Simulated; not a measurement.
# SiO2 (P3_121): V_Si (site 1), q = −2, part 2 of 2

One charge state (−2) of a vacancy in SiO2 (P3_121), run in a cell of 36 host atoms with 1 Si taken out.

Plane-wave PAW DFT, r2SCAN; relaxation and single points of a defect supercell at fixed charge in a uniform background.

So far: The starting structure; Relaxation, r2SCAN.

**2. Relaxation, r2SCAN (continued)**

Level of this step: plane-wave PAW DFT, r2SCAN; relaxation of all atoms of a defect supercell at fixed charge in a uniform background; PAW set soft_1.

Relaxation path:

| step | energy less that of the first step (eV) | largest force component (eV/Å) |
| --- | --- | --- |
| 1 | 0.0000 | 5.0357 |
| 2 | -1.4555 | 2.9746 |
| 3 | -2.6168 | 0.2861 |
| 4 | -2.6609 | 0.2214 |
| 5 | -2.6789 | 0.1034 |
| 6 | -2.6741 | 0.1886 |
| 7 | -2.6867 | 0.0384 |
| 8 | -2.6849 | 0.0655 |
| 9 | -2.6888 | 0.0380 |
| 10 | -2.6892 | 0.0272 |
| 11 | -2.6894 | 0.0128 |

Relaxation steps 6, 8 were tried and not accepted.

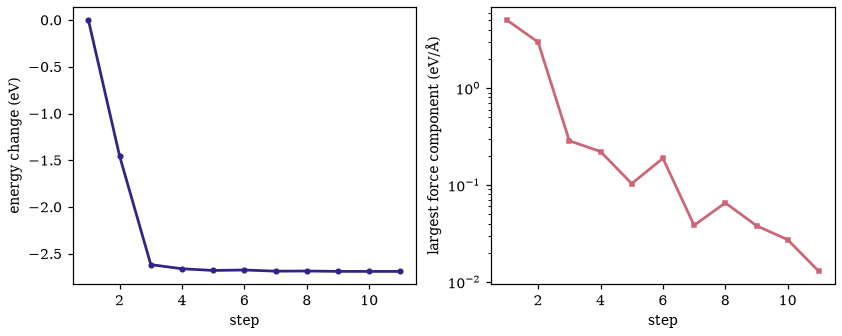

Energy and largest force along the relaxation.

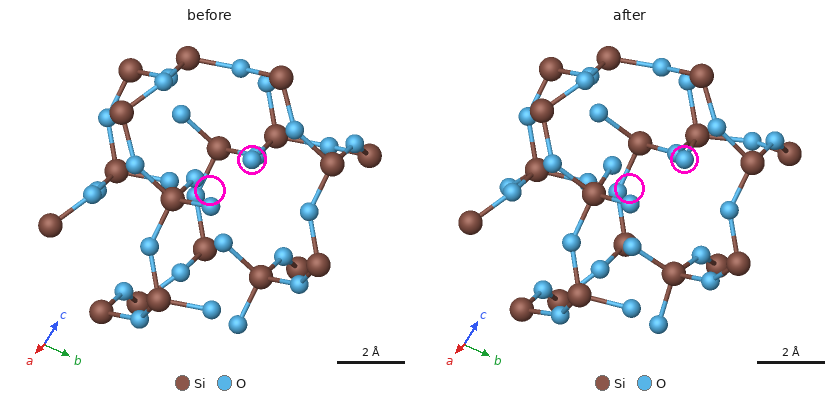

Before and after: the atoms that start within 5 Å of the centre. O34, which moves most, is ringed if it is among them. A ring with no atom in it marks the empty centre.

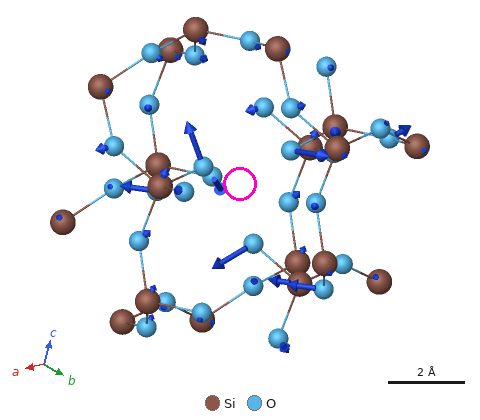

Displacements in the relaxation from the typed sites near the centre, exaggerated, the mean shift taken out; the longest in the cell stands for 0.43 Å. A ring marks the centre wherever it is empty.

The atoms that moved most (Å, from the sites as typed, ahead of the random displacement, the mean shift of all atoms taken out):

| atom | dx | dy | dz | length |
| --- | --- | --- | --- | --- |
| O34 | 0.342 | 0.074 | 0.254 | 0.433 |
| O14 | -0.358 | -0.108 | 0.051 | 0.377 |
| O27 | -0.024 | 0.341 | -0.144 | 0.371 |
| O7 | -0.026 | -0.307 | -0.159 | 0.346 |
| O15 | -0.246 | 0.084 | -0.038 | 0.263 |
| Si5 | -0.196 | 0.033 | -0.064 | 0.209 |
| O25 | 0.133 | -0.024 | -0.107 | 0.172 |
| O30 | -0.089 | 0.055 | 0.066 | 0.124 |

The relaxed structure:

```xyz
35
Lattice="-2.4606 4.2618 5.4165 4.9211 0.0000 5.4165 4.9211 8.5236 0.0000" Properties=species:S:1:pos:R:3 pbc="T T T"
Si    1.3115    2.2971    0.0174
Si    1.3349    2.2341    5.4108
Si    3.8111    2.0316    3.5665
Si    1.3177    6.2143    3.6222
Si    4.5768    4.2924    7.1600
Si   -0.1334    4.2515    7.2230
O     2.7467    5.7134    4.0921
O     2.7651    6.0164    9.7032
O     5.6388    3.6461    6.0779
O     0.7619    3.6021    6.0432
O     3.9047    3.1524    2.4322
O     3.8565    2.9911    7.8577
O     1.4002    1.1474    1.1646
O     3.4789    5.2980    6.6361
O     0.5406    4.9578    2.9362
O     0.8193    4.9005    8.3551
O     2.7708    2.4842    4.7286
O     0.3080    6.7812    4.7941
Si    3.7834    6.4932   -0.0077
Si    6.2531    6.2990    3.7190
Si    3.7888   10.4414    3.6325
Si    7.2498    8.4732    7.2211
Si    2.3683    8.5978    7.1937
O     5.2619   10.2345    4.2574
O     5.3662   10.2578    9.5611
O     8.1923    7.9028    6.0274
O     3.2230    8.2478    5.9128
O     6.3236    7.3887    2.4756
O     6.3017    7.3980    7.9169
O     3.7479    5.4604    1.2349
O     6.3728    9.6781    6.5970
O     3.2914    9.0747    2.9571
O     3.2276    9.2042    8.4429
O     5.5751    6.8334    5.0339
O     2.8125   10.9937    4.8070
```

The largest force component ends at 0.0128 eV/Å, within the tolerance of 0.02 eV/Å. The energy fell by 2.69 eV, counted from the randomly displaced start.

Neighbours of the ideal centre at the end:

| atom | distance (Å) |
| --- | --- |
| O14 | 1.754 |
| O7 | 1.859 |
| O34 | 1.874 |
| O27 | 1.874 |
| Si5 | 2.946 |
| Si20 | 3.019 |
| Si4 | 3.052 |
| Si23 | 3.068 |

**3. Single point**

Defect states can disperse in a cell of this size, so the energy is taken again at a 2×2×2 shifted mesh, on the relaxed structure. This run also reports how far each state near the gap is spread.

The sampling is now a 2×2×2 shifted mesh.

Input file qm2.point/input.yaml:

```yaml
crystal:
  checkpoint: "../qm2.relax_smeared.run"
  host: checkpoint
total_charge: -2
basis:
  ecutwfc: 500
  xc_grid: 2
hamiltonian:
  xc: r2scan
  pseudopotentials: { kind: paw, paw: { folder: soft_1 } }
kpoints:
  mp_grid: { grid: [2, 2, 2], shift: [0.5, 0.5, 0.5] }
scf:
  occupations: { method: fermi_dirac, width: 0.01 }
  max_iter: 100
output:
  forces: true
  eigenvalues: true
  charged_corrections:
    epsilon: [2.49, 2.49, 2.52]
    static_epsilon: [4.64, 4.64, 4.86]
    defect_position: [0.5, 0.5, 0.515514]
  eigenstates: { localisation: true }
  populations: true
  band_densities: [{ bands: [v1, v1] }, { bands: [c1, c1] }]
  write_density: true
  write_potential: true
  volumetric_format: npy
  elf: true
checkpoint:
  read: "../qm2.relax_smeared.run"
  write: "../qm2.point.run"
  compress: false
  write_wavefunctions: false
  write_every: 100000
```

The run is started by

```sh
> dft run input.yaml --threads 4 --pin off --max-ram 7536MiB --backend cpu --events-out ev --progress --plain --runs-dir out
```

Numbers of over 12 decimals in the logs are rounded to 6 here.

The program printed:

```text
[...]
crystal.checkpoint: the structure is that of <dir>, a `relax` run, at its step 11: its result, under r2scan at a charge of -2 e; 35 atoms read, 0 with a starting moment; crystal.structure_sha256 for this input is
[...]
Crystal: 35 atoms, lattice volume = 454.399 Å³
Basis set: ecut = 500 eV, 11545 PW (Γ), exchange–correlation on 108×108×144 points (8 copies of the dense FFT grid, shifted against one another)
Bands: 130, of which v1, the nominal top of the filled ones, is band 95 counted from 1 (94 counted from 0)
Symmetry: 1 space group operations
[...]
k-points: 4 of 8 (time reversal used)
[...]
Stability of the state it starts from, as read at its close in the unpolarized treatment: not read negative (Ritz values of 1 − χ₀K, real part plus size of imaginary part, from 1.0 to 1.1, by its mixing steps under no symmetry)
[...]
SCF iter  18: F=-20698.109431 eV  HF=-20698.109432 eV  |F-HF|=1.87e-8  |Δ(HF+E_count)|=   7.64e-9  Δρ=2.00e-6  dr2=2.43e-8  dr2_τ=5.43e-10  ethr=5.26e-11  ⟨swp⟩=8.0  Hψ=3232  notcnv=0
SCF 1 converged in 18 iterations: F = -20698.109431 eV  dr2 = 2.43e-8
[...]
SCF converged after 18 iterations
Free energy (F): -20698.109431 eV
[...]
Internal energy: -20698.100485 eV  (E = F + TS)
E sigma→0 (E₀):  -20698.104958 eV
Entropy (-TS):   -0.008947 eV (-0.256 meV/atom)
Fermi energy:    2.908970 eV
[...]
--- Forces (eV/Å), atoms counted from 1 ---
  atom   1  Si     0.00251283     0.00763491    -0.00169229
  atom   2  Si     0.00848695    -0.01455699     0.01487675
  [... 1 atom left out ...]
  atom   4  Si     0.02196490    -0.03342341     0.00278782
  atom   5  Si     0.02243155    -0.04025397     0.02305345
  [... 1 atom left out ...]
  atom   7  O     -0.01647493     0.05785998    -0.01935908
  [... 3 atoms left out ...]
  atom  11  O      0.00480691    -0.00150140    -0.01789511
  [... 2 atoms left out ...]
  atom  14  O      0.01942201     0.03794973     0.01052117
  [... 5 atoms left out ...]
  atom  20  Si    -0.00004139    -0.03586792     0.00643826
  [... 2 atoms left out ...]
  atom  23  Si    -0.02641279    -0.00728413     0.01274569
  [... 3 atoms left out ...]
  atom  27  O     -0.03447030     0.00634585     0.00418258
  [... 5 atoms left out ...]
  atom  33  O     -0.00108884     0.01225696     0.04106878
  atom  34  O     -0.03947278    -0.02247502    -0.01573106
  [... 1 atom left out ...]
  max |Σ_I F_I| component: 6.41e-4 eV/Å
[...]
F Makov-Payne    = n/a  (the rows are of the electrons' constant alone; dft place-levels tells what screens the charge)
[...]
--- Band table (eV) ---
[...]
[... further k-points left out ...]
--- Löwdin populations: 35 sites ---
  site symbol       q [e]
     0     Si      2.2281
     1     Si      2.2134
  [... 1 atom left out ...]
     3     Si      2.2658
     4     Si      2.2787
  [... 1 atom left out ...]
     6      O      6.6497
  [... 3 atoms left out ...]
    10      O      6.8005
  [... 2 atoms left out ...]
    13      O      6.6631
  [... 5 atoms left out ...]
    19     Si      2.2865
  [... 2 atoms left out ...]
    22     Si      2.2742
  [... 3 atoms left out ...]
    26      O      6.6883
  [... 5 atoms left out ...]
    32      O      6.8049
    33      O      6.7066
  [... 1 atom left out ...]
  spilling = 0.013612 (of n_electrons = 190.000000)
--- Band densities, each state counted as filled ---
  window                                       electrons  max residual (eV)  cut levels
  bands: [v1, v1]                               2.000000             3.2e-9           0
  bands: [c1, c1]                               2.000000             5.3e-7           0
```

The job ended after 25 s (4 threads of AMD EPYC 7B13 (Zen 3), shared host; peak memory 1.8 GiB; 96 s of CPU time).

The column dr2 measures how far the density is from self-consistency, as an energy; F and HF (Harris–Foulkes) agree once it is small.

Under r2SCAN at a 2×2×2 shifted mesh the largest force component on this structure is 0.06 eV/Å.

From eigenstates.tsv, first k-point; energies on the run's zero. The participation number counts the atoms that a state is spread over, of 35; bands count from 0.

| spin | band | energy (eV) | occupation | participation | largest share on | share |
| --- | --- | --- | --- | --- | --- | --- |
| both | 89 | 2.157 | 2.00 | 6.0 | O14 | 0.26 |
| both | 90 | 2.455 | 2.00 | 5.3 | O7 | 0.27 |
| both | 91 | 2.542 | 2.00 | 4.6 | O34 | 0.35 |
| both | 92 | 2.675 | 2.00 | 4.4 | O27 | 0.39 |
| both | 93 | 2.787 | 2.00 | 4.7 | O34 | 0.36 |
| both | 94 | 2.888 | 1.79 | 4.6 | O14 | 0.30 |
| both | 95 | 2.973 | 0.00 | 5.8 | O7 | 0.25 |
| both | 96 | 8.570 | 0.00 | 31.8 | O13 | 0.05 |
| both | 97 | 10.530 | 0.00 | 31.3 | O9 | 0.05 |
| both | 98 | 10.833 | 0.00 | 27.1 | O24 | 0.06 |
| both | 99 | 10.895 | 0.00 | 24.2 | O28 | 0.08 |

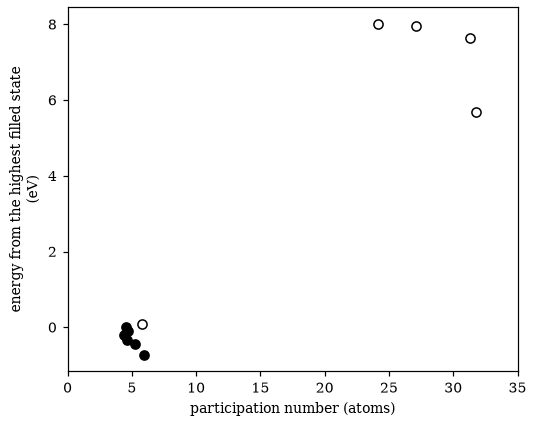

States next to the filling edge at the first k-point: energy against spread. Filled marks are occupied, open marks empty.

Valence electrons by atom (Löwdin), nearest atoms first, with the excess over far atoms of the same element, which can also hold differences between inequivalent host sites (the log counts sites from 0):

| atom | distance from the centre (Å) | electrons | excess |
| --- | --- | --- | --- |
| O14 | 1.75 | 6.663 | -0.142 |
| O7 | 1.86 | 6.650 | -0.155 |
| O34 | 1.87 | 6.707 | -0.098 |
| O27 | 1.87 | 6.688 | -0.117 |
| Si5 | 2.95 | 2.279 | 0.058 |
| Si20 | 3.02 | 2.287 | 0.066 |
| Si4 | 3.05 | 2.266 | 0.045 |
| Si23 | 3.07 | 2.274 | 0.054 |

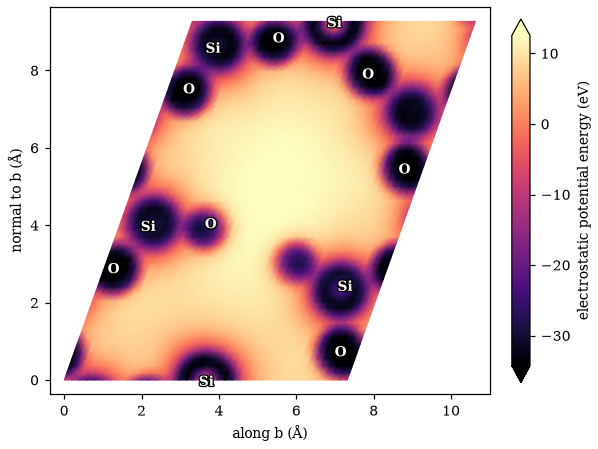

Electrostatic potential energy in the bc plane at fractional x = 0.500, through the centre, with atoms of Si and O within 0.45 Å of it. With pseudopotentials it is smooth inside the atoms' cores, unlike the true potential.

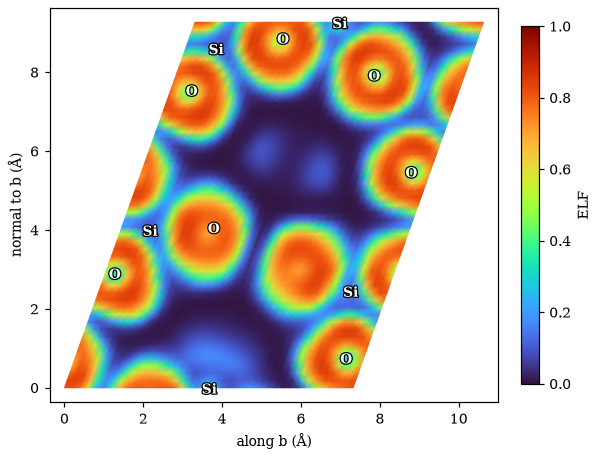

ELF in the bc plane at fractional x = 0.500, through the centre, with atoms of Si and O within 0.45 Å of it. It is the smooth field of the valence electrons, not physical close to the nuclei.

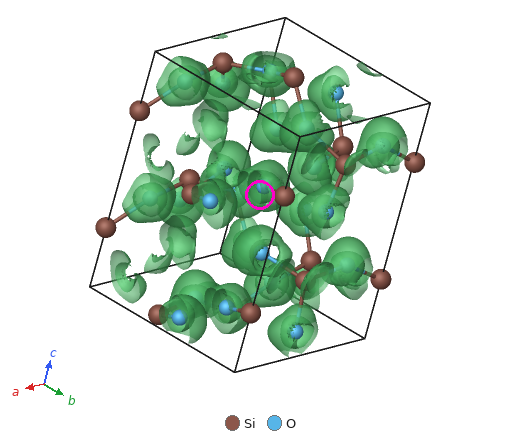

Surface of ELF = 0.8. A ring marks the centre wherever it is empty.

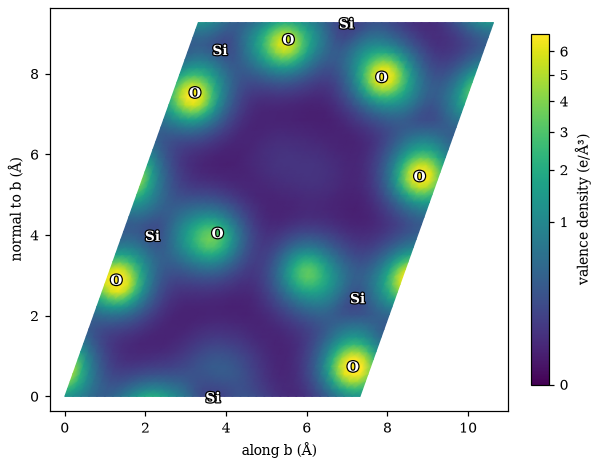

Valence density in the bc plane at fractional x = 0.500, through the centre, with atoms of Si and O within 0.45 Å of it. It is the smooth field of the valence electrons, not physical close to the nuclei. The colour scale is stretched toward low values.

**4. Summary of results**

| Property | Result |
| --- | --- |
| charge | −2 |
| total moment | none, the run has no spin polarisation |
| energy over the lowest state of this charge, uncorrected | 0.82 eV |
| energy gained in the first finished relaxation of this state as set up | 2.69 eV, from the randomly displaced start |
| largest displacement from the ideal sites | 0.43 Å |
| atoms nearest to the centre | O 1.75, O 1.86, O 1.87, O 1.87, Si 2.95, Si 3.02, Si 3.05, Si 3.07 Å |
| states at the filling edge | filled in part |

What this shows: At charge −2 the cell relaxes by 2.69 eV from its start (a figure that depends in part on that start) in its first finished relaxation; after the last one (r2SCAN) atoms stand up to 0.43 Å from the ideal sites. Another run of this charge, with another spin or start, lies 0.82 eV lower under r2SCAN at a 2×2×2 shifted mesh, so this is not the ground state. The energy fell by 2.689 eV from the randomly displaced start; against the sites as typed, O34 ends farthest off, by 0.43 Å, once the mean shift is taken out. Under r2SCAN at a 2×2×2 shifted mesh, some levels at the filling edge are filled in part, under a smearing of 0.01 eV. Fixed occupations did not converge here, and a width of 0.01 eV did. Keep in mind: the images are only 7.3 Å apart; r2SCAN makes the gap too small and tends to spread out bound carriers.

[Logs are printed without paths, hosts, clocks, repeated set-up lines and the standing remarks that a program may print on its own settings, such as how far it seeks lower states.]

[Hosts, paths, dates, database ids (printed as entryN), source tags and the programs' standing remarks are cut or masked in the printed files.]

[A defect's name tells the site on which it was built; relaxed atoms can leave that site.]

[For some hosts the program warned that the k-mesh of the response run may be too coarse for force constants and the static dielectric constant; such warnings are not shown here.]
